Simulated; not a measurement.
# Liquid Na2CO3 at 1140 K (114 atoms): from LDA to hybrid functionals

Wanted: a ladder of functionals for liquid Na2CO3 at 1140 K (114 atoms) at one geometry.

Program: an electronic-structure code. Level of theory: Kohn-Sham DFT, PBE, PAW (set soft_2), plane waves. Results are calculated unless marked as measured.

### 1. Set-up

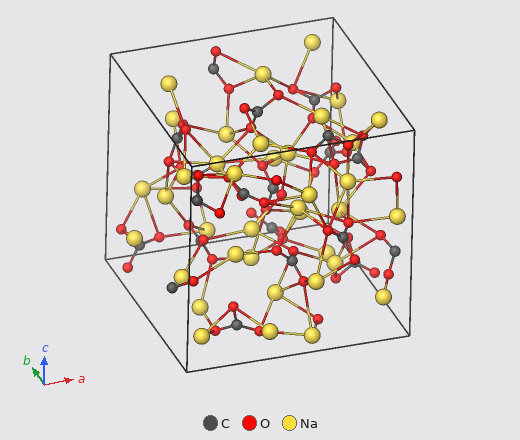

The starting structure, seen slightly off an axis (carbon dark grey, oxygen red, sodium yellow). Some periodic images of atoms are drawn too.

The cell holds 114 atoms: 19 C, 57 O and 38 Na. Cell: a = 11.929 Å, b = 11.929 Å, c = 11.929 Å, α = 90.0°, β = 90.0°, γ = 90.0°. 38 Na+, 19 CO3 2- placed at random, at 1.97 g/cm³; overlaps pushed apart, then 10 ps at 1540 K with harmonic planar carbonate ions with charges +1 on C and -1 on O; Joung-Cheatham ions (J. Phys. Chem. B 112, 9020 (2008)); charges of ions scaled by 0.8. Snapshot after 20 ps at 1140 K and fixed volume. The starting density is a measured one.

Limits known from the start: The network of bonds at the start is that of the classical potential that made the cell, and needn't be the one that DFT or experiment would give. Sampling is at Γ alone, for a cell whose shortest periodic width is 12 Å.

### 2. Plane-wave single point

This run is the reference for what follows, at a cutoff of 420 eV.

input.yaml reads:

```yaml
crystal:
  lattice:
    - [11.92881, 0.0, 0.0]
    - [0.0, 11.92881, 0.0]
    - [0.0, 0.0, 11.92881]
  atoms:
    - { symbol: C, position: [0.18662, 0.67392, 0.73686] }
    - { symbol: O, position: [0.19598, 0.60116, 0.81674] }
    - { symbol: O, position: [0.24582, 0.7636, 0.74325] }
    - { symbol: O, position: [0.14144, 0.64596, 0.6464] }
    - { symbol: C, position: [0.82954, 0.74789, 0.76781] }
    - { symbol: O, position: [0.91938, 0.73349, 0.81983] }
    - { symbol: O, position: [0.78698, 0.65177, 0.73981] }
    - { symbol: O, position: [0.76932, 0.84883, 0.77595] }
    - { symbol: C, position: [0.05594, 0.07303, 0.78591] }
    - { symbol: O, position: [0.06935, 0.1002, 0.89063] }
    - { symbol: O, position: [0.13346, 0.00503, 0.7478] }
    - { symbol: O, position: [0.95261, 0.07274, 0.74134] }
    - { symbol: C, position: [0.69548, 0.2214, 0.90626] }
    - { symbol: O, position: [0.67371, 0.23272, 0.01189] }
    - { symbol: O, position: [0.75478, 0.13693, 0.89583] }
    - { symbol: O, position: [0.62845, 0.23784, 0.82997] }
    - { symbol: C, position: [0.10449, 0.87643, 0.12053] }
    - { symbol: O, position: [0.20738, 0.91209, 0.12132] }
    - { symbol: O, position: [0.03114, 0.90182, 0.19618] }
    - { symbol: O, position: [0.04255, 0.84516, 0.03898] }
    - { symbol: C, position: [0.99961, 0.19647, 0.30415] }
    - { symbol: O, position: [0.96771, 0.28832, 0.33793] }
    - { symbol: O, position: [0.9662, 0.17884, 0.20709] }
    - { symbol: O, position: [0.07713, 0.15143, 0.34666] }
    - { symbol: C, position: [0.34156, 0.27506, 0.65754] }
    - { symbol: O, position: [0.40172, 0.18905, 0.65094] }
    - { symbol: O, position: [0.2795, 0.29846, 0.73575] }
    - { symbol: O, position: [0.36526, 0.3608, 0.59706] }
    - { symbol: C, position: [0.55737, 0.24941, 0.30754] }
    - { symbol: O, position: [0.58401, 0.17791, 0.24114] }
    - { symbol: O, position: [0.59566, 0.33866, 0.29835] }
    - { symbol: O, position: [0.47721, 0.22631, 0.38396] }
    - { symbol: C, position: [0.49269, 0.53534, 0.88689] }
    - { symbol: O, position: [0.48072, 0.57515, 0.78899] }
    - { symbol: O, position: [0.41526, 0.48534, 0.94495] }
    - { symbol: O, position: [0.5953, 0.56096, 0.93559] }
    - { symbol: C, position: [0.93227, 0.49386, 0.09962] }
    - { symbol: O, position: [0.98975, 0.40613, 0.08666] }
    - { symbol: O, position: [0.91346, 0.53307, 0.201] }
    - { symbol: O, position: [0.84806, 0.49237, 0.03743] }
    - { symbol: C, position: [0.60223, 0.61445, 0.4518] }
    - { symbol: O, position: [0.60049, 0.50674, 0.48062] }
    - { symbol: O, position: [0.5786, 0.63195, 0.34228] }
    - { symbol: O, position: [0.57855, 0.68453, 0.52702] }
    - { symbol: C, position: [0.72682, 0.09759, 0.47448] }
    - { symbol: O, position: [0.75395, 0.02444, 0.40109] }
    - { symbol: O, position: [0.64583, 0.0666, 0.53872] }
    - { symbol: O, position: [0.78486, 0.19128, 0.48455] }
    - { symbol: C, position: [0.69735, 0.87022, 0.10261] }
    - { symbol: O, position: [0.75693, 0.92639, 0.0416] }
    - { symbol: O, position: [0.6205, 0.91524, 0.16402] }
    - { symbol: O, position: [0.7076, 0.76322, 0.10575] }
    - { symbol: C, position: [0.27667, 0.59749, 0.26278] }
    - { symbol: O, position: [0.3233, 0.5822, 0.17346] }
    - { symbol: O, position: [0.25388, 0.51108, 0.31921] }
    - { symbol: O, position: [0.25723, 0.69751, 0.28708] }
    - { symbol: C, position: [0.93756, 0.83164, 0.44864] }
    - { symbol: O, position: [0.97601, 0.73632, 0.49566] }
    - { symbol: O, position: [0.99354, 0.91391, 0.44824] }
    - { symbol: O, position: [0.8614, 0.81504, 0.37291] }
    - { symbol: C, position: [0.88999, 0.37931, 0.67533] }
    - { symbol: O, position: [0.78903, 0.38703, 0.66146] }
    - { symbol: O, position: [0.95358, 0.38552, 0.59879] }
    - { symbol: O, position: [0.91804, 0.39569, 0.77129] }
    - { symbol: C, position: [0.30018, 0.2111, 0.06238] }
    - { symbol: O, position: [0.22635, 0.27123, 0.01418] }
    - { symbol: O, position: [0.39859, 0.19864, 0.02116] }
    - { symbol: O, position: [0.27958, 0.20212, 0.15979] }
    - { symbol: C, position: [0.442, 0.93583, 0.88522] }
    - { symbol: O, position: [0.39309, 0.02522, 0.85021] }
    - { symbol: O, position: [0.4405, 0.90878, 0.985] }
    - { symbol: O, position: [0.49559, 0.88796, 0.80407] }
    - { symbol: C, position: [0.36331, 0.88989, 0.4062] }
    - { symbol: O, position: [0.28128, 0.87084, 0.46992] }
    - { symbol: O, position: [0.38205, 0.94231, 0.31344] }
    - { symbol: O, position: [0.46032, 0.89178, 0.44928] }
    - { symbol: Na, position: [0.78715, 0.34568, 0.20202] }
    - { symbol: Na, position: [0.28534, 0.98544, 0.64275] }
    [... 30 atom lines left out ...]
    - { symbol: Na, position: [0.10574, 0.1122, 0.09551] }
    - { symbol: Na, position: [0.12934, 0.42826, 0.69507] }
    - { symbol: Na, position: [0.58978, 0.07564, 0.03405] }
    - { symbol: Na, position: [0.3777, 0.01878, 0.12146] }
    - { symbol: Na, position: [0.32407, 0.55357, 0.65323] }
    - { symbol: Na, position: [0.29014, 0.21713, 0.40381] }
kpoints:
  mp_grid: { grid: [1, 1, 1] }
hamiltonian:
  xc: pbe
scf:
  occupations: { method: fermi_dirac, width: 0.025 }
output:
  forces: true
  stress: true
  populations: true
  dos:
    method: { smearing: { sigma: 0.08 } }
    de: 0.1
    projected: { site_lists: { C: [C], Na: [Na], O: [O] } }
  eigenvalues: true
  write_density: true
  write_potential: true
  volumetric_format: npy
```

The run is started by

```sh
> dft run input.yaml --threads 6 --pin off --max-ram 102400MiB --backend cuda --events-out ev --progress --plain --runs-dir out
```

Numbers of over 12 decimals in the logs are rounded to 6 here.

Output:

```text
Engine: dft, x86_64-unknown-linux-gnu
Pseudopotentials: kind: paw
Pseudopotential: C, paw, valence charge 4, recommended cutoff 420 eV (normal), C.paw
Pseudopotential: O, paw, valence charge 6, recommended cutoff 420 eV (normal), O.paw
Pseudopotential: Na, paw, valence charge 9, recommended cutoff 420 eV (normal), Na.paw
[... 5 lines on functional and potentials left out ...]
device memory: the entry about to start is reckoned to put 4.9 GiB on a device that reports 65.5 GiB free
GPU FFT provider: cuFFT
GPU libraries: cuBLAS 13.8.2, cuFFT 12.4.0, cuSOLVER 12.3.4
Crystal: 114 atoms, lattice volume = 1697.428 Å³
Basis set: ecut = 420 eV, 33131 PW (Γ), exchange–correlation on 160×160×160 points (8 copies of the dense FFT grid, shifted against one another)
Bands: 494, of which v1, the nominal top of the filled ones, is band 380 counted from 1 (379 counted from 0)
Symmetry: 1 space group operations
Space group: P1 (ITA 1), of the structure as read, at distance tolerance 1.2e-4 Å
k-points: 1
[... 7 lines on functional and potentials left out ...]
Initial density: superposition of atomic densities (neutral atoms: chi_scale 0, normalization atom), corrected by the library's trained network
Initial wavefunctions: pseudopotential atomic-orbital guess
GPU buffer pool allocated for 512000 grid points (all kernels)
GPU transforms: local potential and band sums: pruned to the plane-wave sphere, on 80×80×80
Functional: x = pbe(κ = 0.804, μ = 0.219515), c = pbe(β = 0.066725)
SCF iter   1: F=—  HF=-93619.548244 eV  |F-HF|=—  |Δ(HF+E_count)|=         —  Δρ=3.01e-3  dr2=2.93e-1  ethr=1.77e-3  ⟨swp⟩=6.0  Hψ=2023  notcnv=0  defer=14
preconditioner: auto → Resta (q_TF=auto, 2.386 Å⁻¹)  ε∞=2.4  [insulator: Δε(μ)=1.520 eV  Ē_g=20.030 eV  σ=0.025 eV  W_gap=1.00  n_scr=388 (ndim 8)  ℏωp=23.6 eV  f_vac=0.258  D(μ)=0.00/eV (n_scr^D=0)  ε∞_Penn≈2.4]
SCF iter   2: F=—  HF=-93619.508471 eV  |F-HF|=—  |Δ(HF+E_count)|=   3.98e-2  Δρ=1.66e-3  dr2=7.06e-2  ethr=3.85e-5  ⟨swp⟩=2.0  Hψ=777  notcnv=0  defer=105
SCF iter   3: F=—  HF=-93619.519653 eV  |F-HF|=—  |Δ(HF+E_count)|=   1.12e-2  Δρ=8.34e-4  dr2=2.49e-2  ethr=9.30e-6  ⟨swp⟩=3.0  Hψ=617  notcnv=0  defer=105
SCF iter   4: F=—  HF=-93619.519628 eV  |F-HF|=—  |Δ(HF+E_count)|=   2.55e-5  Δρ=4.05e-4  dr2=3.49e-3  ethr=3.27e-6  ⟨swp⟩=3.0  Hψ=729  notcnv=0  defer=105
SCF iter   5: F=—  HF=-93619.520258 eV  |F-HF|=—  |Δ(HF+E_count)|=   6.30e-4  Δρ=1.92e-4  dr2=5.72e-4  ethr=4.59e-7  ⟨swp⟩=2.0  Hψ=796  notcnv=0  defer=104
SCF iter   6: F=—  HF=-93619.520439 eV  |F-HF|=—  |Δ(HF+E_count)|=   1.81e-4  Δρ=6.87e-5  dr2=7.72e-5  ethr=7.53e-8  ⟨swp⟩=3.0  Hψ=678  notcnv=0  defer=104
SCF iter   7: F=—  HF=-93619.523236 eV  |F-HF|=—  |Δ(HF+E_count)|=   2.80e-3  Δρ=2.88e-5  dr2=1.29e-5  ethr=1.02e-8  ⟨swp⟩=3.0  Hψ=862  notcnv=0  defer=104
SCF iter   8: F=—  HF=-93619.523243 eV  |F-HF|=—  |Δ(HF+E_count)|=   7.09e-6  Δρ=1.14e-5  dr2=2.30e-6  ethr=1.70e-9  ⟨swp⟩=3.0  Hψ=703  notcnv=0  defer=104
SCF iter   9: F=—  HF=-93619.523246 eV  |F-HF|=—  |Δ(HF+E_count)|=   2.29e-6  Δρ=4.07e-6  dr2=2.98e-7  ethr=3.03e-10  ⟨swp⟩=2.0  Hψ=607  notcnv=0  defer=104
SCF iter  10: F=-93619.523246 eV  HF=-93619.523246 eV  |F-HF|=1.14e-8  |Δ(HF+E_count)|=   3.25e-7  Δρ=2.32e-6  dr2=8.35e-8  ethr=1.32e-11  ⟨swp⟩=20.0  Hψ=5358  notcnv=0
SCF 1 converged in 10 iterations: F = -93619.523246 eV  dr2 = 8.35e-8
  greatest PAW one-centre occupation: 0.999 electrons in one spin orbital (limit 2), on the Na atom at site 91 (counted from 0), in its partial waves of l = 0
SCF converged after 10 iterations
Free energy (F): -93619.523246 eV
Harris-Foulkes:  -93619.523246 eV  (|F-HF|=1.14e-8)
Internal energy: -93619.523246 eV  (E = F + TS)
E sigma→0 (E₀):  -93619.523246 eV
Fermi energy:    4.122048 eV
--- Per-component energies (eV) ---
  E_band       = -10809.088470
  E_kinetic    = 16427.450784
  E_local      = -85251.429529  (includes V_loc(G=0)·N_el)
  E_nonlocal   = 7656.285810
  E_hartree    = 31243.059472
  E_xc         = -6614.266816
  E_vxc        = -8416.108919  (∫ρ·V_xc dr)
  E_paw        = -20926.256837  (= ΣΔE_a)
  E_vpaw       = -3711.536223  (= ΣTr[D̂ρ^β])
  E_aug_tail   = 0.140912  (compensation charges beyond the density's cutoff)
  E_ewald      = -36154.507042
  E_smearing   = -0.000000  (= −TS)
  E_closure    = 0.000000  (closes the sum)
  Σ components = -93619.523246   (vs F -93619.523246, Δ=0.00e0)
--- Forces (eV/Å), atoms counted from 1 ---
  atom   1  C      2.28836892    -0.40732141     1.85858361
  atom   2  O     -0.73937208    -0.62970268     1.04079280
  atom   3  O      0.27430162     1.65540336     0.12325454
  atom   4  O     -1.68745327    -1.19830106    -3.00302928
  atom   5  C     -4.73962531    -0.12305728     2.23462395
  atom   6  O      4.07133956     2.05745147     1.18839996
  atom   7  O     -1.66759233     0.26477928    -2.13760955
  atom   8  O      2.20281943    -2.52610427    -1.14504504
  atom   9  C     -1.52675102    -3.95438875     1.12153145
  atom  10  O     -0.93460869     1.65271260     0.25658997
  atom  11  O     -0.46628834     1.33255527    -1.42136712
  atom  12  O      1.75118613     0.84831770    -0.48391300
  atom  13  C     -2.19820373    -3.66812185     4.56453476
  atom  14  O     -0.71349835     4.64643089     2.05354713
[...]
atom 113  Na     0.67636892    -0.84308332     0.26793636
  atom 114  Na     0.48810170     0.04751459    -0.19246065
  max |Σ_I F_I| component: 3.12e-4 eV/Å
--- Stress (GPa, compression-positive) ---
        3.619398      -1.450800       0.319830
       -1.450798       4.514956       0.401807
        0.319828       0.401809       8.507781
  P = ⅓ Tr σ = 5.5474 GPa (55.474 kbar)
--- Band table (eV) ---
  k-point 0: bands = ["-49.9373", "-49.7237", "-49.3128", "-49.2167", [... 478 levels ...], "12.4145", "12.4418", "12.4751", "12.5145", "12.5922", "12.6706", "12.7064", "12.7300", "12.7861", "12.8392", "12.8555", "12.8979"]
--- Löwdin populations: 114 sites ---
  site symbol       q [e]
     0      C      3.3654
     1      O      6.6564
     2      O      6.6514
[...]
113     Na      8.1743
  spilling = 0.006894 (of n_electrons = 760.000000)
```

Wall time 4.2 s (1 × NVIDIA H100 80GB HBM3 with 6 threads of AMD EPYC 7R13 (Zen 3), shared host); peak memory 1.2 GiB; 5.5 s of CPU time.

That memory is the host's; the program planned up to 4.9 GiB on the GPU.

The run gave:

* free energy: -93619.5232 eV
* free energy per atom: -821.2239 eV/atom
* SCF cycles: 10
* pressure: 5.547 GPa
* r.m.s. force component: 2.384 eV/Å
* longest force: 11.82 eV/Å
* Fermi energy: 4.122 eV
* gap (highest filled to lowest empty level): 1.067 eV
* spilling of the projection: 0.006894

The r.m.s. force component of 2.4 eV/Å and the pressure of 5.5 GPa set the scale for the differences below.

(Part 1 of 4 ends here.)

[Logs are printed without paths, hosts, clocks, repeated set-up lines and the standing remarks that a program may print on its own settings, such as how far it seeks lower states.]

[Hosts, paths, dates, database ids (printed as entryN), source tags and the programs' standing remarks are cut or masked in the printed files.]
